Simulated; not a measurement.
Run report: Si₈N, single-point calculation

- system: Si₈N (slab, 18 atoms in the cell)
- method: DFT PBE+D3(BJ), scalar-relativistic, plane waves, PAW, PAW set soft_1, no spin polarisation

The structure derives from a Materials Project entry. Figures and captions count atoms from 1; the log counts them from 0 in places.

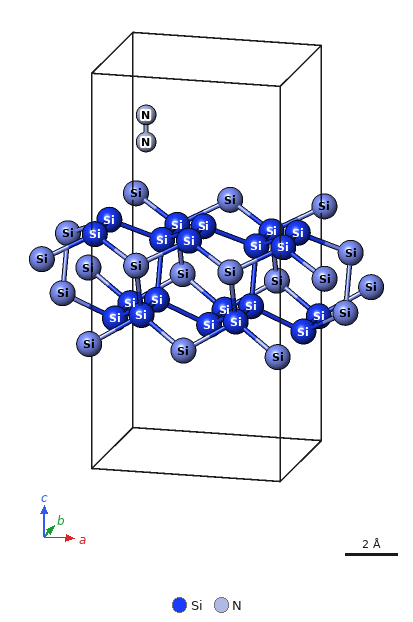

Figure 1. The structure as given in the input (ball-and-stick view of the cell of the calculation, with the vacuum cut short, seen slightly off an axis; neighbours outside the cell are drawn fainter). An atom can appear more than once, as a periodic image. Near neighbours in the periodic cell (some may lie outside the picture): Si has 3 Si at 2.23 to 2.36 Å; Si has 4 Si at 2.29 to 2.36 Å; N has 1 N at 1.10 Å.

The input
```yaml
crystal:
  lattice:
    - [7.6310340417, 0.0, 0.0]
    - [0.0, 6.3129357835, 0.0]
    - [0.0, 0.0, 23.0318711348]
  atoms:
    - { symbol: Si, position: [0.0, 0.9369021389, 0.1736723854] }
    - { symbol: Si, position: [0.5, 0.9369021389, 0.1736723854] }
    - { symbol: Si, position: [0.0, 0.5630978611, 0.1736723854] }
    - { symbol: Si, position: [0.5, 0.5630978611, 0.1736723854] }
    - { symbol: Si, position: [0.25, 0.4369021389, 0.2214950258] }
    - { symbol: Si, position: [0.75, 0.4369021389, 0.2214950258] }
    - { symbol: Si, position: [0.25, 0.0630978611, 0.2214950258] }
    - { symbol: Si, position: [0.75, 0.0630978611, 0.2214950258] }
    - { symbol: Si, position: [0.25, 0.9332664455, 0.3177235001] }
    - { symbol: Si, position: [0.75, 0.9332664455, 0.3177235001] }
    - { symbol: Si, position: [0.25, 0.5667335545, 0.3177235001] }
    - { symbol: Si, position: [0.75, 0.5667335545, 0.3177235001] }
    - { symbol: Si, position: [0.0, 0.4266292811, 0.3574121741] }
    - { symbol: Si, position: [0.5, 0.4266292811, 0.3574121741] }
    - { symbol: Si, position: [0.0, 0.0733707189, 0.3574121741] }
    - { symbol: Si, position: [0.5, 0.0733707189, 0.3574121741] }
    - { symbol: "N", position: [0.25, 1.1766292811, 0.5180591305] }
    - { symbol: "N", position: [0.25, 1.1766292811, 0.5658190365] }
basis:
  ecutwfc: 420
kpoints:
  mp_grid: { grid: [4, 4, 1] }
hamiltonian:
  xc: pbe
  pseudopotentials: { kind: paw, paw: { folder: soft_1 } }
  dispersion: d3bj
scf:
  occupations: { method: gaussian, width: 0.05 }
output:
  forces: true
  eigenvalues: true
efield:
  axis: 3
  dipole_correction: true
  ramp_width: 0.04
```

Run on 1 thread of Arm Neoverse N1, 24 GiB of memory available, shared host.

Command:
```bash
dft run input.yaml --threads 1 --pin off --max-ram 3072MiB --backend cpu --events-out ev --progress --plain --runs-dir out
```

The program's output
```
Engine: dft, aarch64-unknown-linux-gnu
Pseudopotentials: kind: paw
Pseudopotential: Si, paw, valence charge 4, recommended cutoff 420 eV (normal), [file]
Pseudopotential: N, paw, valence charge 5, recommended cutoff 420 eV (normal), [file]
Functional definition: PBE
  parameter kappa = 0.804
  parameter beta = 0.06672455060314922
  exchange = pbe_x(kappa = kappa, mu = beta*pi^2/3)
  correlation = pbe_c(beta = beta)
Crystal: 18 atoms, lattice volume = 1109.543 Å³
Basis set: ecut = 420 eV, 21753 PW (Γ), exchange–correlation on 108×90×320 points (8 copies of the dense FFT grid, shifted against one another)
Bands: 55, of which v1, the nominal top of the filled ones, is band 37 counted from 1 (36 counted from 0)
Symmetry: 2 space group operations
Space group: Pm (ITA 6), of the structure as read, at distance tolerance 1.0e-4 Å
k-points: 9 of 16 (time reversal used)
Non-local potential: Si, projectors of the file, l = 0: 2, l = 1: 2, l = 2: 1
Non-local potential: N, projectors of the file, l = 0: 2, l = 1: 2, l = 2: 1
PAW form: soft (Blöchl's): semilocal exchange-correlation on the pseudo side does not see the compensation charge
PAW one-centre angular grid: Si, 110 points (default); XC on 64 Gauss nodes
PAW one-centre angular grid: N, 110 points (default); XC on 64 Gauss nodes
Initial wavefunctions: pseudopotential atomic-orbital guess
Functional: x = pbe(κ = 0.804, μ = 0.2195149727645171), c = pbe(β = 0.06672455060314922)
SCF iter   1: F=—  HF=-10940.524677 eV  |F-HF|=—  |Δ(HF+E_count)|=         —  Δρ=3.09e-2  dr2=1.20e1  ethr=3.10e-3  p=-0.000 e·Å  D=-6.22e-8 V/Å  ΔV_dip=0.00 eV  dr2_dipole=2.95e-4  V_vac-E_F(+/−)=6.15/6.15 eV  ⟨swp⟩=9.7  Hψ=3140  notcnv=0  defer=18
efield: sawtooth ramp at fractional position 0.8497 (placed from the atoms, in the widest stretch of the axis that holds none; the zero of the levels goes with the place), width 0.0400; the density the first Hamiltonian is built on has a dipole p = -0.000 e·Å; the dipole correction subtracts the counter field D = -6.22e-8 V/Å, which shifts the + side's vacuum level by +0.00 eV against the − side's; the planar-averaged density in the ramp window peaks in size at 1.8e-7 e/Å³
preconditioner: auto → LDOS  [insulator: Δε(μ)=0.079 eV  Ē_g=7.775 eV  σ=0.050 eV  W_gap=0.50  n_scr=102 (ndim 8)  ℏωp=9.5 eV  f_vac=0.565  D(μ)=4.28/eV (n_scr^D=8)  ε∞_Penn≈2.5  β→1.0]
SCF iter   2: F=—  HF=-10938.197580 eV  |F-HF|=—  |Δ(HF+E_count)|=    2.33e0  Δρ=1.42e-2  dr2=3.69e0  ethr=3.10e-3  p=0.105 e·Å  D=1.71e-2 V/Å  ΔV_dip=-0.39 eV  dr2_dipole=9.16e-2  V_vac-E_F(+/−)=4.19/4.59 eV  ⟨swp⟩=4.3  Hψ=1305  notcnv=0  defer=98
SCF iter   3: F=—  HF=-10937.325489 eV  |F-HF|=—  |Δ(HF+E_count)|=   8.72e-1  Δρ=3.25e-3  dr2=2.86e-1  ethr=3.10e-3  p=0.022 e·Å  D=3.57e-3 V/Å  ΔV_dip=-0.08 eV  dr2_dipole=2.42e-4  V_vac-E_F(+/−)=4.92/5.00 eV  ⟨swp⟩=3.0  Hψ=1008  notcnv=0  defer=111
SCF iter   4: F=—  HF=-10937.258776 eV  |F-HF|=—  |Δ(HF+E_count)|=   6.67e-2  Δρ=8.38e-4  dr2=1.63e-2  ethr=3.87e-4  p=0.040 e·Å  D=6.59e-3 V/Å  ΔV_dip=-0.15 eV  dr2_dipole=2.44e-4  V_vac-E_F(+/−)=4.67/4.82 eV  ⟨swp⟩=3.0  Hψ=941  notcnv=0  defer=111
SCF iter   5: F=—  HF=-10937.258422 eV  |F-HF|=—  |Δ(HF+E_count)|=   3.54e-4  Δρ=9.36e-4  dr2=1.23e-2  ethr=2.20e-5  p=0.030 e·Å  D=4.81e-3 V/Å  ΔV_dip=-0.11 eV  dr2_dipole=1.68e-5  V_vac-E_F(+/−)=4.66/4.77 eV  ⟨swp⟩=2.0  Hψ=727  notcnv=0  defer=111
SCF iter   6: F=—  HF=-10937.257177 eV  |F-HF|=—  |Δ(HF+E_count)|=   1.25e-3  Δρ=5.43e-4  dr2=3.91e-3  ethr=1.67e-5  p=0.040 e·Å  D=6.56e-3 V/Å  ΔV_dip=-0.15 eV  dr2_dipole=7.89e-5  V_vac-E_F(+/−)=4.60/4.75 eV  ⟨swp⟩=2.0  Hψ=572  notcnv=0  defer=111
SCF iter   7: F=—  HF=-10937.256629 eV  |F-HF|=—  |Δ(HF+E_count)|=   5.47e-4  Δρ=1.48e-4  dr2=2.99e-4  ethr=5.28e-6  p=0.036 e·Å  D=5.94e-3 V/Å  ΔV_dip=-0.14 eV  dr2_dipole=9.71e-6  V_vac-E_F(+/−)=4.60/4.74 eV  ⟨swp⟩=2.0  Hψ=540  notcnv=0  defer=111
SCF iter   8: F=—  HF=-10937.256637 eV  |F-HF|=—  |Δ(HF+E_count)|=   7.96e-6  Δρ=3.68e-5  dr2=2.37e-5  ethr=4.04e-7  p=0.034 e·Å  D=5.54e-3 V/Å  ΔV_dip=-0.13 eV  dr2_dipole=1.93e-8  V_vac-E_F(+/−)=4.60/4.73 eV  ⟨swp⟩=2.1  Hψ=710  notcnv=0  defer=111
SCF iter   9: F=—  HF=-10937.256664 eV  |F-HF|=—  |Δ(HF+E_count)|=   2.69e-5  Δρ=9.18e-6  dr2=1.91e-6  ethr=3.21e-8  p=0.033 e·Å  D=5.43e-3 V/Å  ΔV_dip=-0.13 eV  dr2_dipole=1.55e-8  V_vac-E_F(+/−)=4.60/4.73 eV  ⟨swp⟩=2.2  Hψ=772  notcnv=0  defer=111
SCF iter  10: F=—  HF=-10937.256665 eV  |F-HF|=—  |Δ(HF+E_count)|=   8.95e-7  Δρ=3.58e-6  dr2=2.22e-7  ethr=2.58e-9  p=0.033 e·Å  D=5.40e-3 V/Å  ΔV_dip=-0.12 eV  dr2_dipole=3.25e-10  V_vac-E_F(+/−)=4.60/4.73 eV  ⟨swp⟩=2.0  Hψ=662  notcnv=0  defer=111
SCF iter  11: F=-10937.256665 eV  HF=-10937.256665 eV  |F-HF|=2.52e-8  |Δ(HF+E_count)|=   1.37e-7  Δρ=9.68e-7  dr2=1.98e-8  ethr=1.35e-10  p=0.033 e·Å  D=5.39e-3 V/Å  ΔV_dip=-0.12 eV  dr2_dipole=2.35e-10  V_vac-E_F(+/−)=4.60/4.73 eV  ⟨swp⟩=21.9  Hψ=4214  notcnv=0
SCF 1 converged in 11 iterations: F = -10937.256665 eV  dr2 = 1.98e-8
  greatest PAW one-centre occupation: 0.859 electrons in one spin orbital (limit 2), on the N atom at site 16 (counted from 0), in its partial waves of l = 0
```

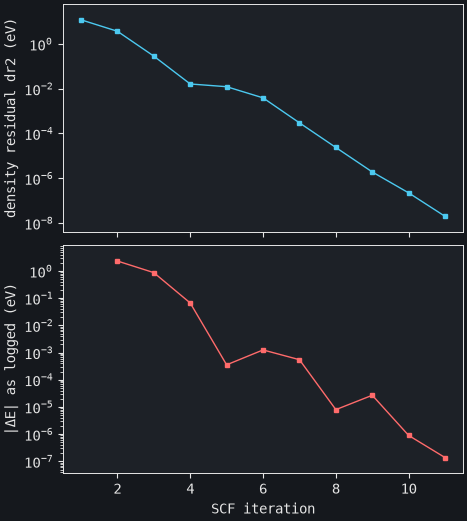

Figure 2. Convergence of the self-consistent field: density residual dr2 and size of the energy change against the SCF iteration. The residual falls at every step.

```
SCF converged after 11 iterations
Free energy (F): -10937.256665 eV
Harris-Foulkes:  -10937.256665 eV  (|F-HF|=2.52e-8)
Internal energy: -10937.252098 eV  (E = F + TS)
E sigma→0 (E₀):  -10937.254382 eV
Entropy (-TS):   -0.004567 eV (-0.254 meV/atom)
Fermi energy:    -1.317112 eV
Dipole field:    D = 0.005400 V/Å  (p = 0.033111 e·Å, saw-weighted, corrected)
Work function:   Φ+ = 4.6034 eV   Φ− = 4.7278 eV
Levels:          The Fermi level and band energies are counted from a zero that moves with the ramp; work functions are not
--- Per-component energies (eV) ---
  E_band       = -511.022419
  E_kinetic    = 883.941895
  E_local      = -16508.861599  (includes V_loc(G=0)·N_el)
  E_nonlocal   = 440.244627
  E_hartree    = 7816.439139
  E_xc         = -1008.313494
  E_vxc        = -895.026800  (∫ρ·V_xc dr)
  E_paw        = -8439.665527  (= ΣΔE_a)
  E_vpaw       = -64.796495  (= ΣTr[D̂ρ^β])
  E_aug_tail   = 0.002256  (compensation charges beyond the density's cutoff)
  E_efield     = 0.000089  (sawtooth field / dipole correction)
  E_vefield    = 0.599268  (∫n·V_field dr)
  E_ewald      = 5883.210181
  E_disp       = -4.249665  (pairwise vdW)
  E_smearing   = -0.004567  (= −TS)
  E_closure    = 0.000000  (closes the sum)
  Σ components = -10937.256665   (vs F -10937.256665, Δ=0.00e0)
--- Forces (eV/Å), atoms counted from 1 ---
  atom   1  Si    -0.00024964    -0.77793811     0.62114020
  atom   2  Si     0.00024964    -0.77793811     0.62114020
  atom   3  Si     0.00127537     0.77836984     0.62378910
  atom   4  Si    -0.00127537     0.77836984     0.62378910
  atom   5  Si    -0.00000000     0.01475987    -0.59261849
  atom   6  Si    -0.00000000     0.01380625    -0.59265194
  atom   7  Si    -0.00000000    -0.01309827    -0.59128013
  atom   8  Si    -0.00000000    -0.01452150    -0.59045709
  atom   9  Si     0.00000000    -0.00477369     0.00567495
  atom  10  Si     0.00000000    -0.00099262    -0.00410217
  atom  11  Si    -0.00000000     0.00207508    -0.00166229
  atom  12  Si    -0.00000000     0.00072320    -0.00314991
  atom  13  Si    -0.00240294    -0.06819208    -0.01899302
  atom  14  Si     0.00240294    -0.06819208    -0.01899302
  atom  15  Si    -0.00138320     0.06935263    -0.02309762
  atom  16  Si     0.00138320     0.06935263    -0.02309762
  atom  17  N     -0.00000000    -0.00330391    -0.35216047
  atom  18  N      0.00000000     0.00214059     0.31667064
  max |Σ_I F_I| component: 5.96e-5 eV/Å
--- Band table (eV; the first three rows and the last of 9) ---
  k-point 0: bands = ["-24.9810", "-12.9813", "-11.6665", "-11.2888", "-10.6146", "-10.3640", "-10.2894", "-9.7062", "-9.3074", "-9.2212", "-8.8880", "-8.5717", "-8.4019", "-8.4012", "-8.1496", "-7.6906", "-7.0586", "-7.0373", "-6.6962", "-5.7339", "-5.6057", "-5.3136", "-5.1299", "-4.7440", "-4.6719", "-3.9837", "-3.9630", "-3.7794", "-2.9903", "-2.9567", "-2.6675", "-2.5681", "-2.3556", "-2.2178", "-1.9250", "-1.4231", "-1.3853", "-1.2571", "-1.0313", "-0.1219", "0.1500", "0.3852", "0.7738", "0.8940", "1.2034", "1.2266", "1.2699", "1.7301", "1.7447", "1.7500", "1.7746", "1.8889", "2.1395", "2.2061", "2.5288"]
  k-point 1: bands = ["-24.9810", "-12.7788", "-11.4721", "-11.2826", "-11.1035", "-10.2896", "-10.2489", "-10.0092", "-9.7986", "-9.6195", "-8.6568", "-8.4038", "-8.4010", "-8.0623", "-7.7630", "-7.5587", "-7.2466", "-7.2415", "-7.0534", "-5.7941", "-5.0256", "-4.9737", "-4.6758", "-4.5472", "-4.0573", "-3.8176", "-3.4577", "-3.3771", "-3.3427", "-3.2829", "-2.8311", "-2.7118", "-2.4077", "-2.3979", "-2.0641", "-1.7684", "-1.4836", "-1.3705", "-0.9956", "-0.3753", "0.0422", "0.2466", "0.3788", "0.6922", "1.0088", "1.0916", "1.2160", "1.2439", "1.5903", "1.7439", "1.8702", "1.9678", "2.1584", "2.2434", "2.5095"]
  k-point 2: bands = ["-24.9810", "-12.2217", "-12.1483", "-10.9477", "-10.8449", "-10.6479", "-10.4770", "-10.2877", "-10.0945", "-9.5400", "-8.4055", "-8.4009", "-8.3137", "-8.1771", "-8.0352", "-7.9744", "-7.0750", "-6.8776", "-6.7885", "-5.3596", "-5.3278", "-4.0627", "-4.0309", "-3.9924", "-3.7022", "-3.6635", "-3.6464", "-3.6152", "-3.3863", "-3.3457", "-3.3075", "-2.4982", "-2.3988", "-2.3542", "-2.3026", "-2.2888", "-1.8436", "-1.0891", "-0.8763", "-0.5719", "-0.3543", "0.3591", "0.5358", "0.5598", "0.6988", "0.7967", "0.9128", "1.0326", "1.1045", "1.2249", "1.2387", "1.7636", "1.7652", "1.8407", "1.9040"]
  k-point 8: bands = ["-24.9810", "-11.6828", "-11.6824", "-11.6282", "-11.6279", "-10.4589", "-10.4543", "-10.3176", "-10.3170", "-10.2827", "-8.4055", "-8.4014", "-7.4416", "-7.4392", "-7.3073", "-7.3070", "-7.0554", "-6.0787", "-6.0786", "-6.0028", "-6.0026", "-4.7779", "-4.7686", "-4.5836", "-4.5824", "-3.9709", "-3.9709", "-3.8408", "-3.8401", "-3.3258", "-3.3257", "-3.2230", "-3.2230", "-1.9810", "-1.9622", "-1.7787", "-1.7783", "-1.0359", "-1.0356", "-0.7968", "-0.7943", "1.0818", "1.0857", "1.1577", "1.1611", "1.1942", "1.2130", "2.0524", "2.0670", "2.0800", "2.0872", "2.7405", "2.7474", "2.9779", "3.0232"]
```

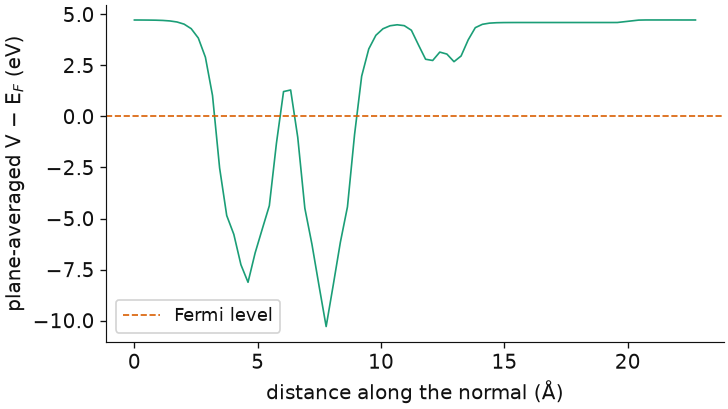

Figure 3. Plane average of the electrostatic potential energy of an electron across the cell, from the Fermi level. The vacuum level lies 4.60 eV above the Fermi level on the upper side and 4.73 eV on the lower.

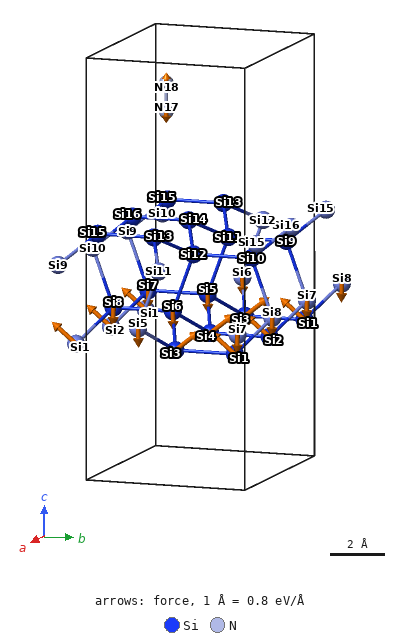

Figure 4. Forces on the atoms as orange arrows (ball-and-stick view of the cell of the calculation, with the vacuum cut short, seen slightly off an axis; neighbours outside the cell are drawn fainter; atoms are numbered from 1 in the order of the input); the smallest are left out. The largest act on Si1, Si2, Si3, Si4 (1.00 eV/Å); Si5, Si6, Si7, Si8 (0.59 eV/Å); N17 (0.35 eV/Å); N18 (0.32 eV/Å). The geometry is not a stationary point of this energy.

Summary

```json
{"quantity": "outcome", "value": "converged"}
{"quantity": "electrons treated", "value": "74"}
{"quantity": "free energy", "value": "−10937.2567 eV"}
{"quantity": "work function, top face", "value": "4.60 eV"}
{"quantity": "work function, bottom face", "value": "4.73 eV"}
{"quantity": "Fermi energy", "value": "−1.317 eV"}
{"quantity": "gap on the k-point mesh", "value": "none (metallic)"}
{"quantity": "work function (upper face)", "value": "4.60 eV"}
{"quantity": "largest force (length of the vector)", "value": "0.997 eV/Å"}
{"quantity": "wall time", "value": "95 s"}
{"quantity": "peak memory", "value": "1.1 GiB"}
```
